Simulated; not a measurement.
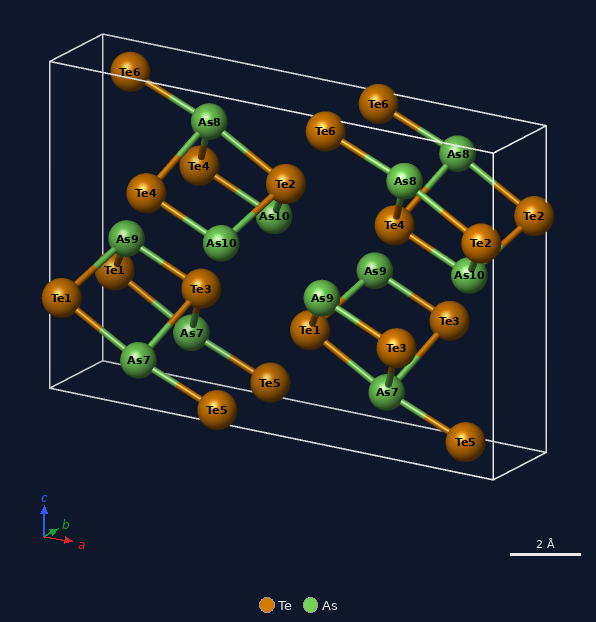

Figure 1. The structure as given in the input (ball-and-stick view of the cell 2 times as large as that of the calculation, set on its symmetry axes, seen slightly off an axis; atoms are numbered from 1 in the order of the input). An atom can appear more than once, as a periodic image.

Run report: Te3As2, single-point calculation

- system: Te3As2 (C2/m, 10 atoms in the cell)
- method: DFT LDA, scalar-relativistic, plane waves, PAW, no spin polarisation

The structure derives from an entry of the Crystallography Open Database. Figures and captions count atoms from 1; the log counts them from 0 in places.

Input file
```yaml
crystal:
  lattice:
    - [6.9729827888, -2.0035900811, -0.0795440941]
    - [6.9729827888, 2.0035900811, -0.0795440941]
    - [-0.9651764814, 0.0, 9.6103584562]
  atoms:
    - { symbol: Te, position: [0.0271254517, 0.0271254517, 0.2839685443] }
    - { symbol: Te, position: [0.9728745483, 0.9728745483, 0.7160314557] }
    - { symbol: Te, position: [0.7820459052, 0.7820459052, 0.3417937126] }
    - { symbol: Te, position: [0.2179540948, 0.2179540948, 0.6582062874] }
    - { symbol: Te, position: [0.3778569194, 0.3778569194, 0.0391737218] }
    - { symbol: Te, position: [0.6221430806, 0.6221430806, 0.9608262782] }
    - { symbol: As, position: [0.2000336938, 0.2000336938, 0.1416097655] }
    - { symbol: As, position: [0.7999663062, 0.7999663062, 0.8583902345] }
    - { symbol: As, position: [0.613625735, 0.613625735, 0.4480527294] }
    - { symbol: As, position: [0.386374265, 0.386374265, 0.5519472706] }
basis:
  ecutwfc: 420
kpoints:
  mp_grid: { grid: [10, 10, 4] }
hamiltonian:
  xc: lda
scf:
  occupations: { method: gaussian, width: 0.03 }
output:
  forces: true
  stress: true
  eigenvalues: true
  write_density: true
  write_potential: true
  elf: true
  volumetric_format: npy
```

Launched with:
```bash
dft run input.yaml --threads 2 --pin off --max-ram 5120MiB --backend cpu --events-out ev --progress --plain --runs-dir out
```

What the program printed
```
Engine: dft, x86_64-unknown-linux-gnu
Pseudopotentials: kind: paw
Pseudopotential: Te, paw, valence charge 16, recommended cutoff 420 eV (normal), Te.paw
Pseudopotential: As, paw, valence charge 15, recommended cutoff 420 eV (normal), As.paw
Functional definition: SPW92
  exchange = slater_x
  correlation = pw_c
Crystal: 10 atoms, lattice volume = 268.225 Å³
Basis set: ecut = 420 eV, 5237 PW (Γ)
Bands: 94, of which v1, the nominal top of the filled ones, is band 78 counted from 1 (77 counted from 0)
Symmetry: 4 space group operations
Space group: C2/m (ITA 12), of the structure as read, at distance tolerance 6.4e-5 Å
k-points: 117 of 400
Non-local potential: Te, projectors of the file, l = 0: 2, l = 1: 2, l = 2: 2, l = 3: 2
Non-local potential: As, projectors of the file, l = 0: 2, l = 1: 2, l = 2: 3, l = 3: 1
PAW form: soft (Blöchl's): semilocal exchange-correlation on the pseudo side does not see the compensation charge
PAW frozen core: Te, regenerated for the run's functional, and the local potential with it (the file was generated under x = pbe(κ = 0.804, μ = 0.2195149727645171), c = pbe(β = 0.06672455060314922))
PAW frozen core: As, regenerated for the run's functional, and the local potential with it (the file was generated under x = pbe(κ = 0.804, μ = 0.2195149727645171), c = pbe(β = 0.06672455060314922))
PAW one-centre angular grid: Te, 590 points (default); XC on 64 Gauss nodes
PAW one-centre angular grid: As, 590 points (default); XC on 64 Gauss nodes
Initial density: superposition of atomic densities (neutral atoms: chi_scale 0, normalization atom), corrected by the library's trained network
Initial wavefunctions: pseudopotential atomic-orbital guess
Functional: x = slater, c = lda
SCF iter   1: F=—  HF=-60058.007400 eV  |F-HF|=—  |Δ(HF+E_count)|=         —  Δρ=4.66e-3  dr2=3.70e-2  ethr=1.77e-3  ⟨swp⟩=6.1  Hψ=41410  notcnv=0  defer=179
preconditioner: auto → Resta (q_TF=auto, 2.493 Å⁻¹)  ε∞=4.6  [insulator: Δε(μ)=0.152 eV  Ē_g=8.926 eV  σ=0.030 eV  W_gap=1.00  n_scr=66 (ndim 8)  ℏωp=17.0 eV  f_vac=0.010  D(μ)=0.00/eV (n_scr^D=0)  ε∞_Penn≈4.6]
SCF iter   2: F=—  HF=-60057.990497 eV  |F-HF|=—  |Δ(HF+E_count)|=   1.69e-2  Δρ=2.69e-3  dr2=1.15e-2  ethr=2.37e-5  ⟨swp⟩=2.0  Hψ=16097  notcnv=0  defer=778
SCF iter   3: F=—  HF=-60057.986786 eV  |F-HF|=—  |Δ(HF+E_count)|=   3.71e-3  Δρ=4.64e-4  dr2=7.27e-4  ethr=7.36e-6  ⟨swp⟩=2.0  Hψ=18693  notcnv=0  defer=778
SCF iter   4: F=—  HF=-60057.986395 eV  |F-HF|=—  |Δ(HF+E_count)|=   3.91e-4  Δρ=1.74e-4  dr2=1.17e-4  ethr=4.66e-7  ⟨swp⟩=2.0  Hψ=18687  notcnv=0  defer=778
SCF iter   5: F=—  HF=-60057.986353 eV  |F-HF|=—  |Δ(HF+E_count)|=   4.15e-5  Δρ=2.38e-5  dr2=1.98e-6  ethr=7.50e-8  ⟨swp⟩=2.0  Hψ=18919  notcnv=0  defer=778
SCF iter   6: F=—  HF=-60057.986424 eV  |F-HF|=—  |Δ(HF+E_count)|=   7.08e-5  Δρ=1.07e-5  dr2=4.50e-7  ethr=1.27e-9  ⟨swp⟩=2.0  Hψ=18920  notcnv=0  defer=778
SCF iter   7: F=-60057.986424 eV  HF=-60057.986424 eV  |F-HF|=1.76e-8  |Δ(HF+E_count)|=   3.35e-7  Δρ=3.82e-6  dr2=5.75e-8  ethr=6.41e-11  ⟨swp⟩=13.5  Hψ=85540  notcnv=0
SCF 1 converged in 7 iterations: F = -60057.986424 eV  dr2 = 5.75e-8
  greatest PAW one-centre occupation: 1.000 electrons in one spin orbital (limit 2), on the As atom at site 7 (counted from 0), in its partial waves of l = 2
SCF converged after 7 iterations
Free energy (F): -60057.986424 eV
Harris-Foulkes:  -60057.986424 eV  (|F-HF|=1.76e-8)
Internal energy: -60057.986424 eV  (E = F + TS)
E sigma→0 (E₀):  -60057.986424 eV
Entropy (-TS):   -0.000000 eV (-0.000 meV/atom)
Fermi energy:    10.022853 eV
--- Per-component energies (eV) ---
  E_band       = -2432.805464
  E_kinetic    = 1504.621350
  E_local      = -14216.753381  (includes V_loc(G=0)·N_el)
  E_nonlocal   = -4491.320555
  E_hartree    = 8550.302877
  E_xc         = -1062.093380
  E_vxc        = -950.978596  (∫ρ·V_xc dr)
  E_paw        = -34069.395703  (= ΣΔE_a)
  E_vpaw       = -1378.977064  (= ΣTr[D̂ρ^β])
  E_aug_tail   = -0.001133  (compensation charges beyond the density's cutoff)
  E_ewald      = -16285.719385
  E_core_change = 12.372887  (= ΣΔE_core)
  E_smearing   = -0.000000  (= −TS)
  E_closure    = 0.000000  (closes the sum)
  Σ components = -60057.986424   (vs F -60057.986424, Δ=0.00e0)
--- Forces (eV/Å), atoms counted from 1 ---
  atom   1  Te    -0.00104007     0.00000000     0.00357979
  atom   2  Te     0.00104007    -0.00000000    -0.00357979
  atom   3  Te    -0.00031786    -0.00000000    -0.00254290
  atom   4  Te     0.00031786     0.00000000     0.00254290
  atom   5  Te     0.00030260    -0.00000000    -0.00082009
  atom   6  Te    -0.00030260     0.00000000     0.00082009
  atom   7  As    -0.00283933    -0.00000000     0.00066008
  atom   8  As     0.00283933     0.00000000    -0.00066008
  atom   9  As     0.00074710     0.00000000    -0.00040299
  atom  10  As    -0.00074710    -0.00000000     0.00040299
  max |Σ_I F_I| component: 6.51e-19 eV/Å
--- Stress (GPa, compression-positive) ---
        0.013666      -0.000000      -0.022457
       -0.000000      -0.021487       0.000000
       -0.022457       0.000000      -0.016810
  P = ⅓ Tr σ = -0.0082 GPa (-0.082 kbar)
--- Band table (eV; the first three rows and the last of 117) ---
  k-point 0: bands = ["-26.9400", "-26.9400", "-26.9343", "-26.9343", "-26.9270", "-26.9269", "-26.9108", "-26.9081", "-26.8906", "-26.8892", "-26.8600", "-26.8598", "-26.8473", "-26.8470", "-26.8366", "-26.8355", "-26.8305", "-26.8293", "-26.8281", "-26.8243", "-26.8220", "-26.8192", "-26.8167", "-26.8164", "-26.8146", "-26.8133", "-26.8128", "-26.8119", "-26.8070", "-26.8060", "-26.3395", "-26.3393", "-26.3379", "-26.3378", "-26.3356", "-26.3355", "-26.3344", "-26.3336", "-26.3321", "-26.3281", "-26.3202", "-26.3192", "-26.3187", "-26.3186", "-26.3010", "-26.2997", "-26.2922", "-26.2914", "-26.2836", "-26.2828", "-4.3761", "-3.1933", "-3.1760", "-1.9551", "-1.5424", "-1.4478", "0.0783", "0.5645", "0.7274", "1.4234", "3.8342", "5.9853", "6.0341", "6.1291", "6.3265", "6.7484", "6.9186", "7.3568", "7.4538", "7.7177", "7.7765", "8.8850", "8.9969", "9.0455", "9.0829", "9.4190", "9.5291", "9.5374", "11.1357", "11.2439", "11.3227", "11.4560", "11.5139", "11.6406", "11.7903", "12.0395", "12.2737", "12.5691", "12.9149", "13.2926", "13.6229", "15.2302", "15.4381", "15.5347"]
  k-point 1: bands = ["-26.9400", "-26.9400", "-26.9343", "-26.9343", "-26.9270", "-26.9269", "-26.9108", "-26.9081", "-26.8906", "-26.8892", "-26.8600", "-26.8599", "-26.8474", "-26.8470", "-26.8366", "-26.8355", "-26.8305", "-26.8292", "-26.8283", "-26.8243", "-26.8217", "-26.8195", "-26.8170", "-26.8161", "-26.8147", "-26.8133", "-26.8126", "-26.8119", "-26.8070", "-26.8060", "-26.3395", "-26.3393", "-26.3379", "-26.3378", "-26.3358", "-26.3354", "-26.3343", "-26.3337", "-26.3321", "-26.3281", "-26.3203", "-26.3192", "-26.3187", "-26.3186", "-26.3010", "-26.2997", "-26.2922", "-26.2914", "-26.2836", "-26.2828", "-4.2949", "-3.6721", "-2.7134", "-1.9246", "-1.5071", "-1.4012", "-0.2934", "0.2827", "1.0730", "1.6284", "3.9830", "5.1087", "5.9799", "6.3984", "6.7709", "6.8550", "7.0192", "7.1257", "7.1607", "8.0874", "8.2703", "8.5771", "8.6061", "8.8607", "9.4158", "9.4315", "9.6774", "9.9038", "10.4697", "10.9174", "11.3062", "11.4507", "11.5193", "11.9004", "11.9500", "12.1026", "12.1902", "12.5886", "12.8369", "13.4022", "13.6634", "14.7495", "15.2999", "15.8477"]
  k-point 2: bands = ["-26.9400", "-26.9400", "-26.9344", "-26.9343", "-26.9270", "-26.9269", "-26.9108", "-26.9081", "-26.8906", "-26.8892", "-26.8600", "-26.8599", "-26.8474", "-26.8470", "-26.8366", "-26.8356", "-26.8305", "-26.8291", "-26.8284", "-26.8242", "-26.8213", "-26.8199", "-26.8172", "-26.8159", "-26.8148", "-26.8133", "-26.8125", "-26.8119", "-26.8070", "-26.8060", "-26.3395", "-26.3393", "-26.3379", "-26.3378", "-26.3359", "-26.3354", "-26.3340", "-26.3339", "-26.3321", "-26.3281", "-26.3203", "-26.3192", "-26.3187", "-26.3186", "-26.3010", "-26.2997", "-26.2922", "-26.2914", "-26.2836", "-26.2828", "-4.0556", "-4.0552", "-2.5157", "-1.8816", "-1.4550", "-1.2651", "-0.7229", "0.1653", "1.2359", "1.8053", "4.3888", "4.4389", "5.9477", "6.4089", "6.5966", "6.6092", "7.1185", "7.5473", "7.7913", "7.8691", "8.2568", "8.2897", "8.5241", "9.2828", "9.3320", "9.4915", "9.6741", "9.7542", "10.6868", "10.9376", "10.9467", "11.2508", "11.2548", "11.5825", "12.2631", "12.2913", "12.4549", "12.7607", "12.8752", "12.9263", "14.0858", "14.2040", "15.8075", "15.9313"]
  k-point 116: bands = ["-26.9397", "-26.9397", "-26.9344", "-26.9343", "-26.9272", "-26.9271", "-26.9108", "-26.9080", "-26.8907", "-26.8893", "-26.8599", "-26.8598", "-26.8476", "-26.8473", "-26.8354", "-26.8353", "-26.8297", "-26.8286", "-26.8278", "-26.8256", "-26.8213", "-26.8203", "-26.8169", "-26.8166", "-26.8145", "-26.8139", "-26.8134", "-26.8122", "-26.8076", "-26.8054", "-26.3395", "-26.3393", "-26.3379", "-26.3378", "-26.3359", "-26.3352", "-26.3340", "-26.3340", "-26.3321", "-26.3280", "-26.3202", "-26.3192", "-26.3186", "-26.3186", "-26.3022", "-26.2987", "-26.2919", "-26.2917", "-26.2836", "-26.2825", "-3.8506", "-3.8023", "-3.1012", "-2.2760", "-1.6517", "-1.2633", "-0.4760", "0.2573", "1.9241", "1.9984", "4.9253", "5.7699", "6.0650", "6.1328", "6.3743", "6.3852", "6.6632", "6.9029", "7.1718", "7.3728", "7.7063", "8.1048", "8.4436", "8.5762", "9.1889", "9.4208", "9.6344", "9.7215", "10.2184", "10.3771", "10.5443", "11.0715", "11.7937", "11.9267", "12.4902", "12.7145", "12.8519", "13.2459", "13.8760", "14.1258", "14.2289", "14.6939", "15.6369", "15.6982"]
```

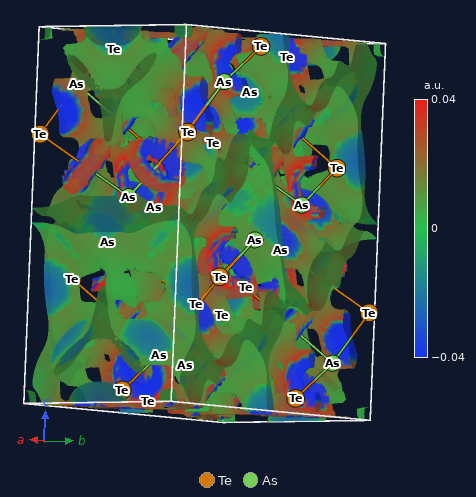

Figure 2. Non-covalent interaction (NCI) plot: the surface where the reduced density gradient is 0.5, for densities under 0.05 a.u., coloured by sign(λ₂)ρ; seen at an oblique angle. The outline is the cell set on symmetry axes. Between Te on one side and Te on the other: a weak, van der Waals-like contact (green) (×2) The fields are those of the smooth PAW valence density.

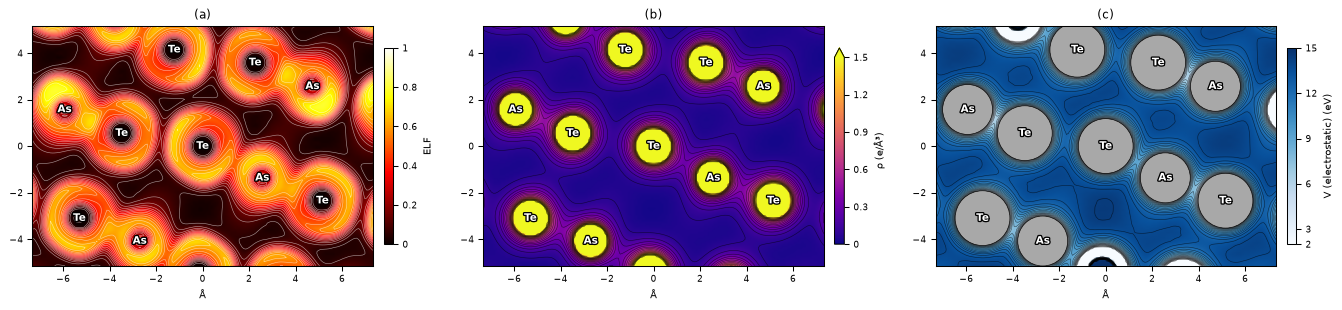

Figure 3. (a) ELF; (b) valence pseudo-density; (c) electrostatic potential energy of an electron on the (010) plane of the conventional cell. Grey discs, where drawn, cover atomic cores. The section cuts through Te and As sites. Te–As (2.67 Å): the density is about 0.46 e/Å³ at the midpoint; the ELF peaks at about 0.70 between the atoms. Te–As (2.77 Å): the density is about 0.39 e/Å³ at the midpoint; the ELF peaks at about 0.65 between the atoms. Te–As (2.77 Å): ρ at the midpoint is about 0.39 e/Å³; the ELF peaks at about 0.65 between the atoms. Te–As (2.91 Å): ρ is about 0.31 e/Å³ halfway; the ELF peaks at about 0.65 between the atoms. Away from the nuclei the density in this plane falls to 0.02 e/Å³ at its lowest. Outside the cores the potential energy rises away from the atoms and is highest about 2.7 Å from the nearest atoms; outside the discs it spans about 12 eV, and its zero is arbitrary.

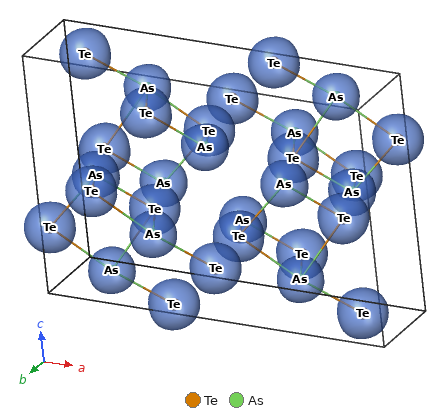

Figure 4. Isosurface of the valence electron density at 0.6 e/Å³ (blue), seen at an oblique angle. Sticks mark near contacts. The outline is the cell set on symmetry axes. At this value the density breaks into separate islands; it holds about 75 % of the electrons treated as valence. It is pinched off along the Te–As (2.67 Å), Te–As (2.75 Å), Te–As (2.80 Å) and Te–As (2.91 Å) contacts. On the grid the lowest density along these lines, outside the cores, is 0.46 e/Å³ (Te–As, 2.67 Å), 0.4 e/Å³ (Te–As, 2.75 Å), 0.37 e/Å³ (Te–As, 2.80 Å) and 0.3 e/Å³ (Te–As, 2.91 Å).

Summary

| quantity | value |
| --- | --- |
| outcome | converged |
| space group (tolerance 0.01 Å) | C2/m (12) |
| electrons treated | 156 |
| free energy | −60057.9864 eV |
| Fermi energy | 10.023 eV |
| gap on the k-point mesh | 0.15 eV |
| pressure | −0.01 GPa |
| largest force (length of the vector) | 0.004 eV/Å |
| hardware | 2 threads of Intel Xeon (Granite Rapids), 32 GiB of memory available, shared host |
| wall time | 53 s (CPU time 1.7 min) |
| peak memory | 1.9 GiB |
